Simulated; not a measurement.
# V_P in BP (F-43m), charge 0, part 2 of 2

One charge state (0) of a vacancy in BP (F-43m), run in a cell of 54 host atoms with 1 P taken out.

Plane-wave PAW DFT, r2SCAN; relaxation and single points of a defect supercell.

So far: The starting structure; Relaxation, r2SCAN.

## Step 2: Relaxation, r2SCAN (continued)

Level of this step: plane-wave PAW DFT, r2SCAN; relaxation of all atoms of a defect supercell; PAW set soft_1.

The steps of the relaxation:

| step | energy less that of the first step (eV) | largest force component (eV/Å) |
| --- | --- | --- |
| 1 | 0.0000 | 2.4433 |
| 2 | -1.6145 | 1.0491 |
| 3 | -1.9245 | 0.2221 |
| 4 | -2.0031 | 0.0413 |
| 5 | -2.0041 | 0.0083 |

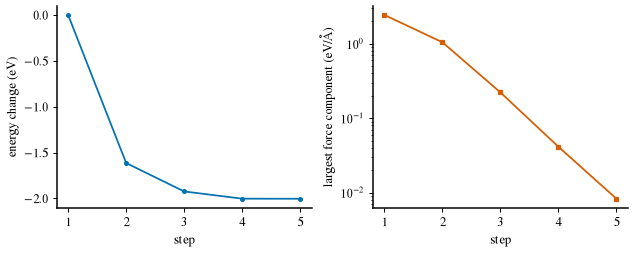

Energy and largest force along the relaxation.

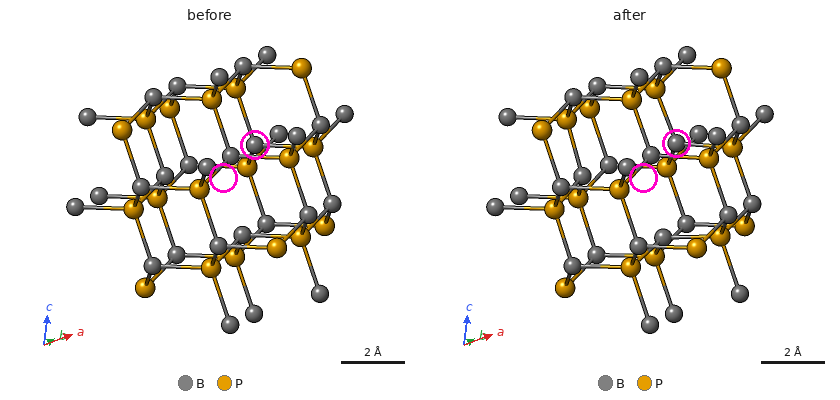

Before and after: the atoms that start within 5 Å of the centre. B34, which moves most, is ringed if it is among them. A ring with no atom in it marks the empty centre.

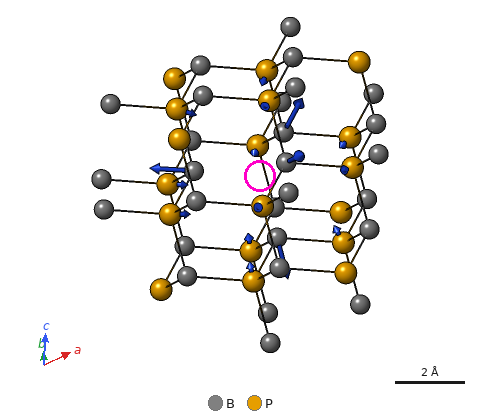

Displacements in the relaxation from the typed sites near the centre, exaggerated; the longest in the cell stands for 0.11 Å. A ring marks the centre wherever it is empty.

The atoms that moved most (Å, from the sites as typed, ahead of the random displacement):

| atom | dx | dy | dz | length |
| --- | --- | --- | --- | --- |
| B34 | 0.061 | 0.061 | 0.061 | 0.106 |
| B32 | -0.051 | -0.051 | 0.049 | 0.087 |
| B16 | 0.049 | -0.051 | -0.051 | 0.087 |
| B28 | -0.051 | 0.049 | -0.051 | 0.087 |
| P51 | -0.019 | 0.018 | 0.011 | 0.028 |
| P47 | -0.019 | 0.011 | 0.018 | 0.028 |
| P6 | 0.011 | -0.019 | 0.018 | 0.028 |
| P13 | 0.011 | 0.018 | -0.019 | 0.028 |

The largest force component ends at 0.0083 eV/Å, within the tolerance of 0.02 eV/Å. The energy fell by 2.00 eV, counted from the randomly displaced start.

The atoms nearest to the centre after the run:

| atom | distance (Å) |
| --- | --- |
| B32 | 2.021 |
| B16 | 2.022 |
| B28 | 2.023 |
| B34 | 2.040 |
| P13 | 3.133 |
| P25 | 3.133 |
| P51 | 3.133 |
| P21 | 3.134 |
| P47 | 3.135 |
| P6 | 3.135 |
| P8 | 3.135 |
| P15 | 3.136 |
| P27 | 3.136 |
| P45 | 3.136 |
| P4 | 3.136 |
| P11 | 3.137 |

## Step 3: Single point on the relaxed structure

This run also reports how far each state near the gap is spread, and the spin density at the nuclei.

q0_M1.point/input.yaml reads:

```yaml
crystal:
  checkpoint: "../q0_M1.relax.run"
  host: checkpoint
basis:
  ecutwfc: 500
  xc_grid: 2
hamiltonian:
  xc: r2scan
  pseudopotentials: { kind: paw, paw: { folder: soft_1 } }
kpoints:
  mp_grid: { grid: [2, 2, 2], shift: [0.5, 0.5, 0.5] }
magnetization:
  spin_polarized: true
  initial_magnetization: 1
  spin_locking: { lock_magnetization: hard }
scf:
  occupations: { method: fixed }
  max_iter: 60
output:
  forces: true
  eigenvalues: true
  charged_corrections:
    epsilon: 9.31
    static_epsilon: 9.42
    defect_position: [0.25, 0.583333, 0.583333]
  eigenstates: { localisation: true }
  populations: true
  efg: {}
checkpoint:
  read: "../q0_M1.relax.run"
  write: "../q0_M1.point.run"
  compress: false
  write_wavefunctions: false
  write_every: 100000
```

The run is started by

```sh
$ dft run input.yaml --threads 4 --pin off --max-ram 7536MiB --backend cpu --events-out ev --progress --plain --runs-dir out
```

Numbers of over 12 decimals in the logs are rounded to 6 here.

The log of the run:

```text
[...]
Warning: at least one further symmetry operation maps every atom of the structure, as the run holds it, onto an atom to within 2.94e-5 (fractional), and is not used: no operation is sought that the atoms, as the run holds them, miss by more than 2.00e-5, [...]
[...]
crystal.checkpoint: the structure is that of <dir>, a `relax` run, at its step 5: its result, under r2scan at a charge of 0 e; 53 atoms read, 0 with a starting moment; crystal.structure_sha256 for this input is
[...]
Crystal: 53 atoms, lattice volume = 602.196 Å³
Basis set: ecut = 500 eV, 15353 PW (Γ), exchange–correlation on 144×144×144 points (8 copies of the dense FFT grid, shifted against one another)
Bands: 159, of which v1, the nominal top of the filled ones, is band 106 counted from 1 (105 counted from 0)
Symmetry: 1 space group operations
[...]
k-points: 4 of 8 (time reversal used)
[...]
Stability of the state it starts from, as read at its close in the collinear treatment: not read, because the mixer in use, unlike msr1, does not test its closes by its own steps (another_mixer); its run was given moments
Starting moments: Σ|m| = 1 μB on 53 of 53 sites; this step starts from the density that it was given
[...]
SCF iter   1: F=—  HF=-23985.089502 eV  |F-HF|=—  |Δ(HF+E_count)|=         —  Δρ=2.16e-7 (↑2.16e-7 ↓2.14e-7)  dr2=1.04e-9  dr2_τ=8.29e-12  dr2_m=8.51e-13  M=1.000 μB ∫|m|=1.178 μB  β_m=1.20  ethr=1.59e-12  ⟨swp⟩=3.5  Hψ=2985  notcnv=0
[...]
SCF iter   2: F=-23985.089502 eV  HF=-23985.089502 eV  |F-HF|=4.87e-10  |Δ(HF+E_count)|=  3.60e-10  Δρ=1.66e-7 (↑1.65e-7 ↓1.66e-7)  dr2=6.41e-10  dr2_τ=4.50e-12  dr2_m=6.41e-14  M=1.000 μB ∫|m|=1.178 μB  ethr=1.00e-12  ⟨swp⟩=2.0  Hψ=1329  notcnv=0
SCF 1 converged in 2 iterations: F = -23985.089502 eV  dr2 = 6.41e-10
[...]
this state was not tested for a lower state beside it, because the mixer in use, unlike msr1, does not test its closes by its own steps (another_mixer; see scf.mixing.algorithm and scf.lower_state_search)
SCF converged after 2 iterations
Magnetization: 1.0000 μB (106.0000 up, 105.0000 down)
Absolute magnetization: 1.1815 μB (∫|ρ↑−ρ↓|, with the PAW one-centre terms)
[...]
Per-site moments (μB) at R_I (Å): [(0.00200533, 0.798014), (-0.0007474, 0.797870), (0.00307228, 0.795838), [... 50 left out ...]
Free energy (F): -23985.089502 eV
[...]
Internal energy: -23985.089502 eV  (E = F + TS)
E sigma→0 (E₀):  -23985.089502 eV
Fermi energy:    10.499368 (↑ 10.499368, ↓ 9.002238) eV
[...]
--- Forces (eV/Å), atoms counted from 1 ---
  atom   1  B     -0.00052555     0.00081855    -0.00061981
  atom   2  P     -0.00124188    -0.00094938    -0.00067649
  [... 3 atoms left out ...]
  atom   6  P     -0.00021003    -0.00063646    -0.00040632
  [... 6 atoms left out ...]
  atom  13  P     -0.00093295    -0.00170304     0.00111965
  [... 2 atoms left out ...]
  atom  16  B     -0.00360558    -0.00032269    -0.00077074
  [... 4 atoms left out ...]
  atom  21  P     -0.00018925    -0.00139720     0.00012542
  [... 3 atoms left out ...]
  atom  25  P     -0.00006045    -0.00124821     0.00170409
  [... 2 atoms left out ...]
  atom  28  B     -0.00068142    -0.00216448    -0.00071024
  [... 3 atoms left out ...]
  atom  32  B      0.00100986     0.00156949    -0.00304108
  [... 1 atom left out ...]
  atom  34  B      0.00747383     0.00739148     0.00828162
  [... 12 atoms left out ...]
  atom  47  P      0.00062626    -0.00098763    -0.00103262
  [... 3 atoms left out ...]
  atom  51  P      0.00053895    -0.00204897    -0.00098570
  [... 2 atoms left out ...]
  max |Σ_I F_I| component: 5.14e-4 eV/Å
--- PAW observables at the nuclei: V_zz in 10²¹ V/m², potentials from the cell's mean, atoms counted from 1 ---
  [... 10 lines on atoms farther from the defect left out ...]
  atom   6  P  V_zz =    +1.146791   η = 0.4876   by run symmetry: allowed
            electrostatic potential = -1495.444853 V   contact ρ = 16083.697748 e/Å³   contact ρ_s (e/Å³): all electrons -0.001330, valence +0.005593
  [... 12 lines on atoms farther from the defect left out ...]
  atom  13  P  V_zz =    +1.148471   η = 0.4870   by run symmetry: allowed
[...]
atom  16  B  V_zz =    +1.738296   η = 0.0197   by run symmetry: allowed
[...]
atom  21  P  V_zz =    +1.146165   η = 0.4872   by run symmetry: allowed
[...]
atom  25  P  V_zz =    +1.148183   η = 0.4878   by run symmetry: allowed
[...]
atom  28  B  V_zz =    +1.737890   η = 0.0196   by run symmetry: allowed
[...]
atom  32  B  V_zz =    +1.738611   η = 0.0193   by run symmetry: allowed
[...]
atom  34  B  V_zz =    +1.753511   η = 0.0003   by run symmetry: allowed
[...]
atom  47  P  V_zz =    +1.148311   η = 0.4877   by run symmetry: allowed
[...]
atom  51  P  V_zz =    +1.148933   η = 0.4864   by run symmetry: allowed
[...]
--- Band table (eV; the first three rows and the last of 8) ---
[...]
[... further k-points left out ...]
--- Löwdin populations: 53 sites ---
  site symbol       q [e]    m [muB]
     0      B      3.6687     0.0039
     1      P      4.2597    -0.0014
  [... 3 atoms left out ...]
     5      P      4.2488    -0.0095
  [... 6 atoms left out ...]
    12      P      4.2488    -0.0095
  [... 2 atoms left out ...]
    15      B      3.5513     0.2302
  [... 4 atoms left out ...]
    20      P      4.2488    -0.0095
  [... 3 atoms left out ...]
    24      P      4.2488    -0.0095
  [... 2 atoms left out ...]
    27      B      3.5513     0.2300
  [... 3 atoms left out ...]
    31      B      3.5513     0.2306
  [... 1 atom left out ...]
    33      B      3.5549     0.1847
  [... 12 atoms left out ...]
    46      P      4.2488    -0.0095
  [... 3 atoms left out ...]
    50      P      4.2488    -0.0095
  [... 2 atoms left out ...]
  spilling = 0.008932 (of n_electrons = 211.000000)
```

It took 47 s on 4 threads of Arm Neoverse V2, shared host; peak memory 2.8 GiB.

From eigenstates.tsv, first k-point; energies on the run's zero. The participation number counts the atoms that a state is spread over, of 53; bands count from 0.

| spin | band | energy (eV) | occupation | participation | largest share on | share |
| --- | --- | --- | --- | --- | --- | --- |
| down | 99 | 8.151 | 1.00 | 46.5 | B22 | 0.03 |
| down | 100 | 8.151 | 1.00 | 46.5 | B10 | 0.03 |
| down | 101 | 8.236 | 1.00 | 31.5 | B16 | 0.08 |
| down | 102 | 8.330 | 1.00 | 23.0 | B34 | 0.11 |
| down | 103 | 9.002 | 1.00 | 47.0 | B9 | 0.03 |
| down | 104 | 9.002 | 1.00 | 47.0 | B9 | 0.03 |
| down | 105 | 10.989 | 0.00 | 8.7 | B34 | 0.31 |
| down | 106 | 11.301 | 0.00 | 46.2 | B16 | 0.06 |
| down | 107 | 11.301 | 0.00 | 46.2 | B32 | 0.06 |
| down | 108 | 11.483 | 0.00 | 47.2 | B34 | 0.05 |
| down | 109 | 11.610 | 0.00 | 24.8 | B28 | 0.14 |
| up | 100 | 8.129 | 1.00 | 46.1 | B14 | 0.03 |
| up | 101 | 8.129 | 1.00 | 46.1 | B26 | 0.03 |
| up | 102 | 8.249 | 1.00 | 46.1 | B9 | 0.04 |
| up | 103 | 8.958 | 1.00 | 45.8 | B9 | 0.03 |
| up | 104 | 8.958 | 1.00 | 45.8 | B9 | 0.03 |
| up | 105 | 10.499 | 1.00 | 6.1 | B34 | 0.38 |
| up | 106 | 10.935 | 0.00 | 8.4 | B32 | 0.31 |
| up | 107 | 10.936 | 0.00 | 8.4 | B28 | 0.25 |
| up | 108 | 11.409 | 0.00 | 49.9 | B16 | 0.04 |
| up | 109 | 11.409 | 0.00 | 49.9 | B32 | 0.04 |
| up | 110 | 11.441 | 0.00 | 49.6 | B34 | 0.03 |

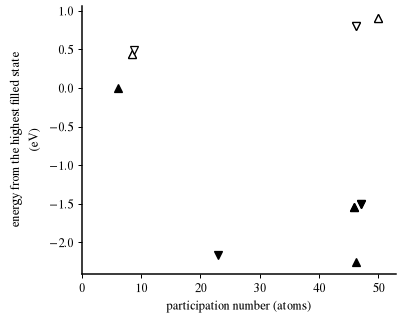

States next to the filling edge at the first k-point: energy against spread. Filled marks are occupied, open marks empty; triangles up and down are the spins.

Under r2SCAN at the first k-point of a 2×2×2 shifted mesh, the highest filled state is spin up, spread over 6 of 53 atoms, and the lowest empty one, 0.44 eV above it, is spin up, spread over 8 of 53 atoms.

Valence electrons by atom (Löwdin), nearest atoms first, with the excess over far atoms of the same element, which can also hold differences between inequivalent host sites (the log counts sites from 0):

| atom | distance from the centre (Å) | electrons | excess |
| --- | --- | --- | --- |
| B32 | 2.02 | 3.551 | -0.105 |
| B16 | 2.02 | 3.551 | -0.105 |
| B28 | 2.02 | 3.551 | -0.105 |
| B34 | 2.04 | 3.555 | -0.102 |
| P13 | 3.13 | 4.249 | -0.013 |
| P25 | 3.13 | 4.249 | -0.013 |
| P51 | 3.13 | 4.249 | -0.013 |
| P21 | 3.13 | 4.249 | -0.013 |

The largest moments in the atoms' spheres: B32 0.09, B16 0.09, B28 0.09, B34 0.08, B30 0.01, B52 0.01 μB.

Isotropic hyperfine couplings from the contact spin densities (Fermi contact term with core polarisation, no dipolar part), the largest:

| atom | isotope | distance from the centre (Å) | contact spin density (e/Å³) | A (MHz) |
| --- | --- | --- | --- | --- |
| B28 | 11B | 2.02 | 0.530 | 112.6 |
| B32 | 11B | 2.02 | 0.530 | 112.6 |
| B16 | 11B | 2.02 | 0.530 | 112.6 |
| B34 | 11B | 2.04 | 0.445 | 94.5 |
| B48 | 11B | 4.87 | 0.163 | 34.6 |
| B18 | 11B | 4.87 | 0.163 | 34.6 |
| B40 | 11B | 4.87 | 0.163 | 34.6 |
| B30 | 11B | 4.87 | 0.132 | 28.0 |
| B52 | 11B | 4.87 | 0.132 | 28.0 |
| B22 | 11B | 4.87 | 0.132 | 28.0 |

## Step 4: Outcome

- charge: 0
- total moment: 1.00 μB, locked in the input
- energy gained in the first finished relaxation of this state as set up: 2.00 eV, from the randomly displaced start
- largest displacement from the ideal sites: 0.11 Å
- atoms nearest to the centre: B 2.02, B 2.02, B 2.02, B 2.04, P 3.13, P 3.13, P 3.13, P 3.13, P 3.13, P 3.13, P 3.14, P 3.14, P 3.14, P 3.14 Å
- highest filled state at the first k-point: spin up, spread over 6 of 53 atoms
- lowest empty state at the first k-point: 0.44 eV above it, spin up, spread over 8 of 53 atoms
- largest contact hyperfine coupling: 113 MHz (11B, B28)

What this shows: At charge 0 the cell relaxes by 2.00 eV from its start (a figure that depends in part on that start) in its first finished relaxation; after the last one (r2SCAN) atoms stand up to 0.11 Å from the ideal sites; at the first k-point the highest filled state is spread over 6 of 53 atoms and the lowest empty one lies 0.44 eV above it. The energy fell by 2.004 eV from the randomly displaced start; against the sites as typed, B34 ends farthest off, by 0.11 Å. What this leaves open: r2SCAN makes the gap too small and tends to spread out bound carriers.

[Logs are printed without paths, hosts, clocks, repeated set-up lines and the standing remarks that a program may print on its own settings, such as how far it seeks lower states.]

[Hosts, paths, dates, database ids (printed as entryN), source tags and the programs' standing remarks are cut or masked in the printed files.]

[A defect's name tells the site on which it was built; relaxed atoms can leave that site.]

[For some hosts the program warned that the k-mesh of the response run may be too coarse for force constants and the static dielectric constant; such warnings are not shown here.]
